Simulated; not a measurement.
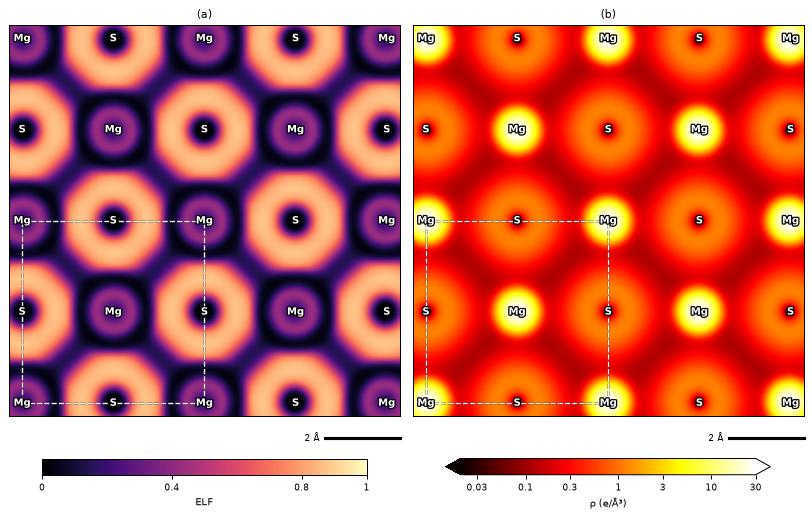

The picture shows: MgS. (a) electron localisation function; (b) valence charge density (pseudo) on the (001) plane of the conventional cell.

Space group Fm-3m; computed pressure about 20 GPa in this cell.

Theory: DFT, PBEsol, PAW with the program's default frozen-core files, scalar-relativistic; relaxation of cell and atoms.

Core electrons are frozen (PAW), and the valence fields are smoothed inside the atomic spheres.

Read the bonding off the picture.

- The section cuts through Mg and S sites.
- Mg–S (2.44 Å): the density is about 0.35 e/Å³ at the midpoint; the ELF peaks at about 0.90 in the valence shell of S, 0.9 Å from its nucleus, and falls to about 0.05 next to Mg: an ionic contact with no shared pair.
- Between the atoms the lowest density in this plane is 0.12 e/Å³.

Does the calculation give a band gap?

It is gapped, with a Kohn–Sham gap of 3.1 eV on the k-point mesh (the band edges may lie off the mesh, which would make the gap smaller).

The PBEsol relaxation behind this (2 atoms in its input) took 3.5 s of wall time on one thread of Arm Neoverse V1, with a peak memory of 0.28 GiB. The host was shared with other jobs. The program was a development build.
